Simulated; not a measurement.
## Charge state +1 of V_N-Pt_Al in AlN (P6_3mc)

One charge state (+1) of a complex in AlN (P6_3mc), run in a cell of 72 host atoms with 1 site emptied and Pt put on another atom's site.

Calculated with an electronic-structure code; plane-wave PAW DFT, r2SCAN; relaxation and single points of a defect supercell at fixed charge in a uniform background.

### Step 1. Starting point

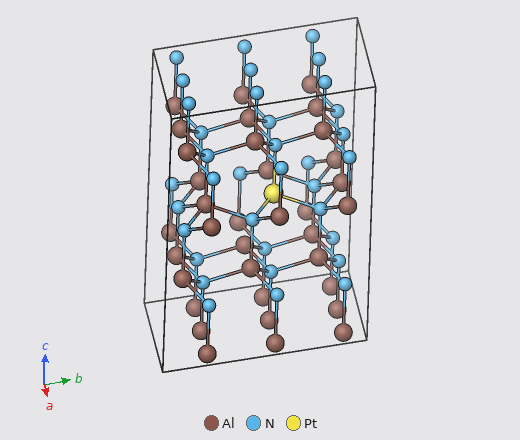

The cell as given, slightly off an axis (aluminium brown, nitrogen blue, platinum yellow).

The cell holds 71 atoms: 35 Al, 35 N and 1 Pt. Its edges and angles: a = 9.320 Å, b = 9.320 Å, c = 9.956 Å, α = 90.0°, β = 90.0°, γ = 120.0°. It derives from AlN (space group P6_3mc). Nearest the centre at fractional (0.667, 0.500, 0.470): Pt57 at 0.94 Å, Al33 at 2.37 Å, N63 at 2.37 Å, Al26 at 2.39 Å, N66 at 2.39 Å, N58 at 2.39 Å, Al34 at 2.39 Å, N59 at 2.92 Å. The cell carries charge +1.

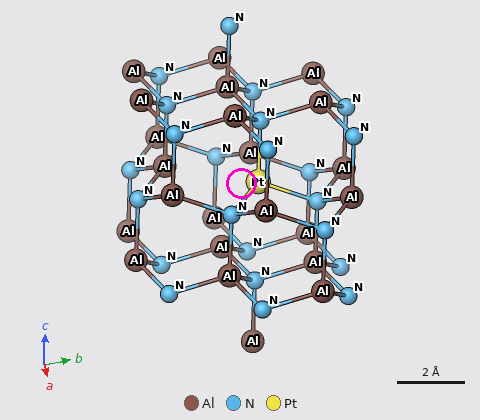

The atoms within 5 Å of the centre. A ring marks the centre wherever it is empty.

Structure file:

```xyz
71
Lattice="9.3196 0.0000 0.0000 -4.6598 8.0710 0.0000 0.0000 0.0000 9.9565" Properties=species:S:1:pos:R:3 pbc="T T T"
Al    1.5533    0.8968    2.4852
Al    0.0000    1.7936    4.9743
N     1.5533    0.8968    4.3848
N     0.0000    1.7936    1.8957
Al    1.5533    0.8968    7.4634
Al    0.0000    1.7936    9.9525
N     1.5533    0.8968    9.3631
N     0.0000    1.7936    6.8739
Al    0.0000    3.5871    2.4852
Al   -1.5533    4.4839    4.9743
N     0.0000    3.5871    4.3848
N    -1.5533    4.4839    1.8957
Al    0.0000    3.5871    7.4634
Al   -1.5533    4.4839    9.9525
N     0.0000    3.5871    9.3631
N    -1.5533    4.4839    6.8739
Al   -1.5533    6.2774    2.4852
Al   -3.1065    7.1742    4.9743
N    -1.5533    6.2774    4.3848
N    -3.1065    7.1742    1.8957
Al   -1.5533    6.2774    7.4634
Al   -3.1065    7.1742    9.9525
N    -1.5533    6.2774    9.3631
N    -3.1065    7.1742    6.8739
Al    4.6598    0.8968    2.4852
Al    3.1065    1.7936    4.9743
N     4.6598    0.8968    4.3848
N     3.1065    1.7936    1.8957
Al    4.6598    0.8968    7.4634
Al    3.1065    1.7936    9.9525
N     4.6598    0.8968    9.3631
N     3.1065    1.7936    6.8739
Al    3.1065    3.5871    2.4852
Al    1.5533    4.4839    4.9743
N     1.5533    4.4839    1.8957
Al    3.1065    3.5871    7.4634
Al    1.5533    4.4839    9.9525
N     3.1065    3.5871    9.3631
N     1.5533    4.4839    6.8739
Al    1.5533    6.2774    2.4852
Al    0.0000    7.1742    4.9743
N     1.5533    6.2774    4.3848
N     0.0000    7.1742    1.8957
Al    1.5533    6.2774    7.4634
Al    0.0000    7.1742    9.9525
N     1.5533    6.2774    9.3631
N     0.0000    7.1742    6.8739
Al    7.7663    0.8968    2.4852
Al    6.2130    1.7936    4.9743
N     7.7663    0.8968    4.3848
N     6.2130    1.7936    1.8957
Al    7.7663    0.8968    7.4634
Al    6.2130    1.7936    9.9525
N     7.7663    0.8968    9.3631
N     6.2130    1.7936    6.8739
Al    6.2130    3.5871    2.4852
Pt    4.6598    4.4839    4.9743
N     6.2130    3.5871    4.3848
N     4.6598    4.4839    1.8957
Al    6.2130    3.5871    7.4634
Al    4.6598    4.4839    9.9525
N     6.2130    3.5871    9.3631
N     4.6598    4.4839    6.8739
Al    4.6598    6.2774    2.4852
Al    3.1065    7.1742    4.9743
N     4.6598    6.2774    4.3848
N     3.1065    7.1742    1.8957
Al    4.6598    6.2774    7.4634
Al    3.1065    7.1742    9.9525
N     4.6598    6.2774    9.3631
N     3.1065    7.1742    6.8739
```

Screening for the image-charge correction: ε∞ = (4.49, 4.49, 4.72), ε0 = (8.15, 8.15, 9.65), computed on the host (DFPT, PBEsol, on the r2SCAN cell), and a cell off the functional's own equilibrium shifts the ionic part.

The cell's shortest repeat is 9.3 Å.

The total moment is held at 1 μB.

### Step 2. Relaxation, r2SCAN

Each atom starts 0.05 Å or so off its site in a random direction: a symmetric start keeps its symmetry, and would miss off-centre moves and Jahn–Teller distortions. Forces are taken at one point at (¼, ¼, ¼). The cell holds 1 electron fewer than the neutral one, with a uniform background that keeps it neutral on the whole. The electron count is odd, so at least one spin is unpaired; this run locks the moment at 1 μB.

File qp1_M1.relax/input.yaml:

```yaml
crystal:
  lattice:
    - [9.31956554, 9.0e-08, 0.0]
    - [-4.65978284, 8.07098046, 0.0]
    - [0.0, 0.0, 9.95647772]
  atoms:
    - { symbol: Al, position: [0.22222222, 0.11111111, 0.24960167] }
    - { symbol: Al, position: [0.11111111, 0.22222222, 0.49960167] }
    - { symbol: "N", position: [0.22222222, 0.11111111, 0.44039833] }
    - { symbol: "N", position: [0.11111111, 0.22222222, 0.19039833] }
    - { symbol: Al, position: [0.22222222, 0.11111111, 0.74960167] }
    - { symbol: Al, position: [0.11111111, 0.22222222, 0.99960167] }
    - { symbol: "N", position: [0.22222222, 0.11111111, 0.94039833] }
    - { symbol: "N", position: [0.11111111, 0.22222222, 0.69039833] }
    - { symbol: Al, position: [0.22222222, 0.44444444, 0.24960167] }
    - { symbol: Al, position: [0.11111111, 0.55555556, 0.49960167] }
    - { symbol: "N", position: [0.22222222, 0.44444444, 0.44039833] }
    - { symbol: "N", position: [0.11111111, 0.55555556, 0.19039833] }
    - { symbol: Al, position: [0.22222222, 0.44444444, 0.74960167] }
    - { symbol: Al, position: [0.11111111, 0.55555556, 0.99960167] }
    - { symbol: "N", position: [0.22222222, 0.44444444, 0.94039833] }
    - { symbol: "N", position: [0.11111111, 0.55555556, 0.69039833] }
    - { symbol: Al, position: [0.22222222, 0.77777778, 0.24960167] }
    - { symbol: Al, position: [0.11111111, 0.88888889, 0.49960167] }
    - { symbol: "N", position: [0.22222222, 0.77777778, 0.44039833] }
    - { symbol: "N", position: [0.11111111, 0.88888889, 0.19039833] }
    - { symbol: Al, position: [0.22222222, 0.77777778, 0.74960167] }
    - { symbol: Al, position: [0.11111111, 0.88888889, 0.99960167] }
    - { symbol: "N", position: [0.22222222, 0.77777778, 0.94039833] }
    - { symbol: "N", position: [0.11111111, 0.88888889, 0.69039833] }
    - { symbol: Al, position: [0.55555556, 0.11111111, 0.24960167] }
    - { symbol: Al, position: [0.44444444, 0.22222222, 0.49960167] }
    - { symbol: "N", position: [0.55555556, 0.11111111, 0.44039833] }
    - { symbol: "N", position: [0.44444444, 0.22222222, 0.19039833] }
    - { symbol: Al, position: [0.55555556, 0.11111111, 0.74960167] }
    - { symbol: Al, position: [0.44444444, 0.22222222, 0.99960167] }
    - { symbol: "N", position: [0.55555556, 0.11111111, 0.94039833] }
    - { symbol: "N", position: [0.44444444, 0.22222222, 0.69039833] }
    - { symbol: Al, position: [0.55555556, 0.44444444, 0.24960167] }
    - { symbol: Al, position: [0.44444444, 0.55555556, 0.49960167] }
    - { symbol: "N", position: [0.44444444, 0.55555556, 0.19039833] }
    - { symbol: Al, position: [0.55555556, 0.44444444, 0.74960167] }
    - { symbol: Al, position: [0.44444444, 0.55555556, 0.99960167] }
    - { symbol: "N", position: [0.55555556, 0.44444444, 0.94039833] }
    - { symbol: "N", position: [0.44444444, 0.55555556, 0.69039833] }
    - { symbol: Al, position: [0.55555556, 0.77777778, 0.24960167] }
    - { symbol: Al, position: [0.44444444, 0.88888889, 0.49960167] }
    - { symbol: "N", position: [0.55555556, 0.77777778, 0.44039833] }
    - { symbol: "N", position: [0.44444444, 0.88888889, 0.19039833] }
    - { symbol: Al, position: [0.55555556, 0.77777778, 0.74960167] }
    - { symbol: Al, position: [0.44444444, 0.88888889, 0.99960167] }
    - { symbol: "N", position: [0.55555556, 0.77777778, 0.94039833] }
    - { symbol: "N", position: [0.44444444, 0.88888889, 0.69039833] }
    - { symbol: Al, position: [0.88888889, 0.11111111, 0.24960167] }
    - { symbol: Al, position: [0.77777778, 0.22222222, 0.49960167] }
    - { symbol: "N", position: [0.88888889, 0.11111111, 0.44039833] }
    - { symbol: "N", position: [0.77777778, 0.22222222, 0.19039833] }
    - { symbol: Al, position: [0.88888889, 0.11111111, 0.74960167] }
    - { symbol: Al, position: [0.77777778, 0.22222222, 0.99960167] }
    - { symbol: "N", position: [0.88888889, 0.11111111, 0.94039833] }
    - { symbol: "N", position: [0.77777778, 0.22222222, 0.69039833] }
    - { symbol: Al, position: [0.88888889, 0.44444444, 0.24960167] }
    - { symbol: Pt, position: [0.77777778, 0.55555556, 0.49960167] }
    - { symbol: "N", position: [0.88888889, 0.44444444, 0.44039833] }
    - { symbol: "N", position: [0.77777778, 0.55555556, 0.19039833] }
    - { symbol: Al, position: [0.88888889, 0.44444444, 0.74960167] }
    - { symbol: Al, position: [0.77777778, 0.55555556, 0.99960167] }
    - { symbol: "N", position: [0.88888889, 0.44444444, 0.94039833] }
    - { symbol: "N", position: [0.77777778, 0.55555556, 0.69039833] }
    - { symbol: Al, position: [0.88888889, 0.77777778, 0.24960167] }
    - { symbol: Al, position: [0.77777778, 0.88888889, 0.49960167] }
    - { symbol: "N", position: [0.88888889, 0.77777778, 0.44039833] }
    - { symbol: "N", position: [0.77777778, 0.88888889, 0.19039833] }
    - { symbol: Al, position: [0.88888889, 0.77777778, 0.74960167] }
    - { symbol: Al, position: [0.77777778, 0.88888889, 0.99960167] }
    - { symbol: "N", position: [0.88888889, 0.77777778, 0.94039833] }
    - { symbol: "N", position: [0.77777778, 0.88888889, 0.69039833] }
  host:
    repeats: [3, 3, 2]
    atoms:
      - { symbol: Al, position: [0.66666667, 0.33333333, 0.49920333] }
      - { symbol: Al, position: [0.33333333, 0.66666667, 0.99920333] }
      - { symbol: "N", position: [0.66666667, 0.33333333, 0.88079667] }
      - { symbol: "N", position: [0.33333333, 0.66666667, 0.38079667] }
total_charge: 1
basis:
  ecutwfc: 500
  xc_grid: 2
hamiltonian:
  xc: r2scan
  pseudopotentials: { kind: paw, paw: { folder: soft_1 } }
kpoints:
  mp_grid: { grid: [1, 1, 1], shift: [0.25, 0.25, 0.25] }
magnetization:
  spin_polarized: true
  initial_magnetization: 1
  spin_locking: { lock_magnetization: hard }
scf:
  occupations: { method: fixed }
  max_iter: 60
output:
  forces: true
  charged_corrections:
    epsilon: [4.49, 4.49, 4.72]
    static_epsilon: [8.15, 8.15, 9.65]
    defect_position: [0.666667, 0.5, 0.47]
relax:
  f_tol: 0.02
  max_steps: 80
  random_displacement: { amplitude: 0.05, seed: 6483 }
checkpoint:
  write: "../qp1_M1.relax.run"
  compress: false
  write_wavefunctions: true
  write_every: 100000
```

Run with:

```
$ dft run input.yaml --threads 4 --pin off --max-ram 15073MiB --backend cpu --events-out ev --progress --plain --runs-dir out
```

Numbers of over 12 decimals in the logs are rounded to 6 here.

Log:

```text
[... repeated set-up lines and file paths are left out, and long positions are rounded to six places ...]
Warning: This run holds its total moment fixed (magnetization.spin_locking.lock_magnetization: hard) and mixes its density by anderson or broyden (scf.mixing.algorithm, typed or taken by auto). [...]
Engine: dft, aarch64-unknown-linux-gnu
Pseudopotentials: kind: paw
Pseudopotential: Al, paw, valence charge 3, recommended cutoff 500 eV (meta_gga), soft_1/Al.paw
Pseudopotential: N, paw, valence charge 5, recommended cutoff 500 eV (meta_gga), soft_1/N.paw
Pseudopotential: Pt, paw, valence charge 18, recommended cutoff 500 eV (meta_gga), soft_1/Pt.paw
Functional definition: r2SCAN
  parameter k0 = 0.174
  parameter k1 = 0.065
  parameter a1 = 4.9479
  exchange = r2scan_x(k0 = k0, k1 = k1, a1 = a1)
  correlation = r2scan_c
Crystal: 71 atoms, lattice volume = 748.907 Å³
Basis set: ecut = 500 eV, 18913 PW (Γ), exchange–correlation on 144×144×150 points (8 copies of the dense FFT grid, shifted against one another)
Bands: 220, of which v1, the nominal top of the filled ones, is band 149 counted from 1 (148 counted from 0)
Symmetry: 1 space group operations
k-points: 1
Non-local potential: Al, projectors of the file, l = 0: 2, l = 1: 2, l = 2: 1
Non-local potential: N, projectors of the file, l = 0: 2, l = 1: 2, l = 2: 1
Non-local potential: Pt, projectors of the file, l = 0: 3, l = 1: 2, l = 2: 2, l = 3: 1
PAW form: soft (Blöchl's): semilocal exchange-correlation on the pseudo side does not see the compensation charge
PAW frozen core: Al, regenerated for the run's functional (the file was generated under x = pbe(κ = 0.804, μ = 0.219515), c = pbe(β = 0.066725))
PAW frozen core: N, regenerated for the run's functional (the file was generated under x = pbe(κ = 0.804, μ = 0.219515), c = pbe(β = 0.066725))
PAW frozen core: Pt, regenerated for the run's functional (the file was generated under x = pbe(κ = 0.804, μ = 0.219515), c = pbe(β = 0.066725))
PAW one-centre angular grid: Al, 302 points (default); XC on 160 Gauss nodes
PAW one-centre angular grid: N, 302 points (default); XC on 160 Gauss nodes
PAW one-centre angular grid: Pt, 590 points (default); XC on 160 Gauss nodes
Initial density: superposition of atomic densities (chi_scale 0.1, normalization cell, long waves kept (reshape's long-wave potential 0.21 eV rms))
Starting moments: Σ|m| = 1 μB on 71 of 71 sites
Initial wavefunctions: pseudopotential atomic-orbital guess
Functional: x = r2scan, c = r2scan; τ floored in thin density (d = 2e-4 eV/Å³)
SCF iter   1: F=—  HF=-45073.532750 eV  |F-HF|=—  |Δ(HF+E_count)|=         —  Δρ=6.99e-2 (↑6.82e-2 ↓6.99e-2)  dr2=1.75e2  dr2_τ=4.97e0  dr2_m=2.22e-1  M=1.000 μB ∫|m|=1.013 μB  β_m=1.20  ethr=3.10e-3  ⟨swp⟩=5.0  Hψ=1366  notcnv=0  defer=132
preconditioner: auto → Resta (q_TF=auto, 2.339 Å⁻¹)  ε∞=3.4  [insulator: Δε(μ)=0.157 eV  Ē_g=14.965 eV  n_scr=162 (ndim 8)  ℏωp=23.1 eV  f_vac=0.000  ε∞_Penn≈3.4]
spin=Collinear: Resta preconditioning applied to the charge; magnetization (m = ρ↑ − ρ↓) channel mixes plain (no charge-response kernel on spin).
SCF iter   2: F=—  HF=-45038.821802 eV  |F-HF|=—  |Δ(HF+E_count)|=    3.47e1  Δρ=3.53e-2 (↑3.53e-2 ↓3.50e-2)  dr2=4.50e1  dr2_τ=4.59e-1  dr2_m=1.25e-2  M=1.000 μB ∫|m|=1.210 μB  β_m=1.20  ethr=3.10e-3  ⟨swp⟩=3.0  Hψ=758  notcnv=0  defer=139  κ⁻¹=1.0e0(r=1)
SCF iter   3: F=—  HF=-45034.308983 eV  |F-HF|=—  |Δ(HF+E_count)|=    4.51e0  Δρ=1.79e-2 (↑1.79e-2 ↓1.79e-2)  dr2=6.34e0  dr2_τ=6.53e-2  dr2_m=4.95e-3  M=1.000 μB ∫|m|=1.474 μB  β_m=1.20  ethr=3.10e-3  ⟨swp⟩=2.0  Hψ=743  notcnv=0  defer=138  κ⁻¹=6.6e-2(r=2)
SCF iter   4: F=—  HF=-45034.941525 eV  |F-HF|=—  |Δ(HF+E_count)|=   6.33e-1  Δρ=1.17e-2 (↑1.17e-2 ↓1.17e-2)  dr2=2.10e0  dr2_τ=2.99e-2  dr2_m=1.24e-3  M=1.000 μB ∫|m|=1.640 μB  β_m=1.20  ethr=2.13e-3  ⟨swp⟩=2.0  Hψ=460  notcnv=0  defer=139  κ⁻¹=7.4e-3(r=3)
[...]
Magnetization: 1.0000 μB (149.0000 up, 148.0000 down)
Absolute magnetization: 2.7888 μB (∫|ρ↑−ρ↓|, with the PAW one-centre terms)
Spin contamination: 0.9941 ħ² per cell (⟨S²⟩ above its minimum at these occupations)
Per-site moments (μB) at R_I (Å): [(-9.570147477512173e-5, 0.775497), (-0.00017873, 0.778840), (0.033538, 0.773098), [... 68 left out ...]
Free energy (F): -45038.664462 eV
Harris-Foulkes:  -45038.664462 eV  (|F-HF|=8.42e-9)
Internal energy: -45038.664462 eV  (E = F + TS)
E sigma→0 (E₀):  -45038.664462 eV
Fermi energy:    7.919637 (↑ 7.642491, ↓ 7.919637) eV
--- Per-component energies (eV) ---
  E_band       = 39.864883
  E_kinetic    = 6096.717918
  E_local      = -10484.951544  (includes V_loc(G=0)·N_el)
  E_nonlocal   = 1731.353999
  E_hartree    = 4027.911414
  E_xc         = -3577.975663
  E_vxc        = -4408.634512  (∫ρ·V_xc dr)
  E_paw        = -30681.991646  (= ΣΔE_a)
  E_vpaw       = -1189.860866  (= ΣTr[D̂ρ^β])
  E_aug_tail   = 0.001164  (compensation charges beyond the density's cutoff)
  E_vtau       = 239.417227  (kinetic-family band-sum trace: ∫τ·v_τ [+ j·A + Jᵃ·Aᵃ] dr)
  E_ewald      = -12146.359933
  E_core_change = -3.370168  (= ΣΔE_core)
  E_smearing   = -0.000000  (= −TS)
  E_closure    = 0.000000  (closes the sum)
  E_deformation_potential = 17.345455  (in the stress; not in F)
  Σ components = -45038.664462   (vs F -45038.664462, Δ=0.00e0)
--- Forces (eV/Å), atoms counted from 1 ---
  atom   1  Al     0.00083566    -0.00017307    -0.00224472
  atom   2  Al    -0.00256782    -0.00140464     0.00001504
  [... 23 atoms left out ...]
  atom  26  Al    -0.00007063    -0.00027376     0.00164395
  [... 6 atoms left out ...]
  atom  33  Al     0.00049726     0.00264433     0.00372697
  atom  34  Al     0.00185255     0.00135590     0.00186169
  [... 1 atom left out ...]
  atom  36  Al     0.00089343     0.00130046    -0.00124612
  [... 20 atoms left out ...]
  atom  57  Pt     0.00427466    -0.00126935    -0.00319358
  atom  58  N      0.00031332     0.00136540    -0.00171368
  atom  59  N     -0.00082937    -0.00011306    -0.00010449
  [... 3 atoms left out ...]
  atom  63  N     -0.00387098    -0.00201013     0.00107281
  atom  64  Al     0.00013564    -0.00069426     0.00472613
  [... 1 atom left out ...]
  atom  66  N     -0.00152388     0.00436625    -0.00345471
  [... 5 atoms left out ...]
  max |Σ_I F_I| component: 1.88e-2 eV/Å
--- Charged-cell corrections in eV (Makov–Payne, q = +1.000 e, ε = [8.150, 8.150, 9.650]) ---
  F (periodic)     = -45038.664462  (uncorrected; the corrections below are reported, never added to it)
  E_corr1          = +0.262777  (monopole, q²α_M/2ε̄L, of the cell on which ε is isotropic)
  F Makov-Payne    = -45038.401684  (F + E_corr1; no measured alignment; for a localised charge, not one spread in a band: unchecked)
  no potential alignment in this run, which stands beside a crystal: run the host's input off dft write-host-input, and read the two finished runs by dft place-levels (neither reads a slab, a wire or a sheet, whose cell leaves a vacuum)
--- Band table (eV) ---
  k-point 0 ↑: bands = ["-92.4656", "-46.1229", "-46.0284", "-45.8505", [... 212 left out ...] "17.9636", "17.9835", "18.0315", "18.0890"]
  k-point 0 ↓: bands = ["-92.3109", "-45.9629", "-45.8425", "-45.6412", [... 212 left out ...] "17.9778", "18.0052", "18.0418", "18.0962"]
--- Relaxed structure (10 steps of the walk, 10 accepted, 0 SCFs on fresh bases) ---
  F+E_penalty+E_count = -45038.66446164 eV   max|allowed force component| = 5.613e-3 eV/Å
  atoms:
    - { symbol: Al, position: [0.224578, 0.112440, 0.250042] }
    - { symbol: Al, position: [0.113350, 0.223067, 0.500761] }
    [... 23 atoms left out ...]
    - { symbol: Al, position: [0.445626, 0.212670, 0.505288] }
    [... 6 atoms left out ...]
    - { symbol: Al, position: [0.563898, 0.448509, 0.236183] }
    - { symbol: Al, position: [0.445793, 0.565691, 0.504861] }
    [... 1 atom left out ...]
    - { symbol: Al, position: [0.553231, 0.442687, 0.751687] }
    [... 20 atoms left out ...]
    - { symbol: Pt, position: [0.714470, 0.523319, 0.484436] }
    - { symbol: N, position: [0.890738, 0.439188, 0.436658] }
    - { symbol: N, position: [0.785076, 0.558793, 0.185880] }
    [... 3 atoms left out ...]
    - { symbol: N, position: [0.775319, 0.553185, 0.696965] }
    - { symbol: Al, position: [0.891655, 0.780355, 0.246656] }
    [... 1 atom left out ...]
    - { symbol: N, position: [0.890723, 0.785678, 0.435670] }
    [... 5 atoms left out ...]
[key lines of the parts left out:]
SCF converged after 2 iterations
```

Run time: 4.6 min. Hardware: 4 threads of Arm Neoverse V2, shared host; peak memory 2.7 GiB.

(Continued in part 2 of 2.)

[Logs are printed without paths, hosts, clocks, repeated set-up lines and the standing remarks that a program may print on its own settings, such as how far it seeks lower states.]

[Hosts, paths, dates, database ids (printed as entryN), source tags and the programs' standing remarks are cut or masked in the printed files.]

[A defect's name tells the site on which it was built; relaxed atoms can leave that site.]

[For some hosts the program warned that the k-mesh of the response run may be too coarse for force constants and the static dielectric constant; such warnings are not shown here.]
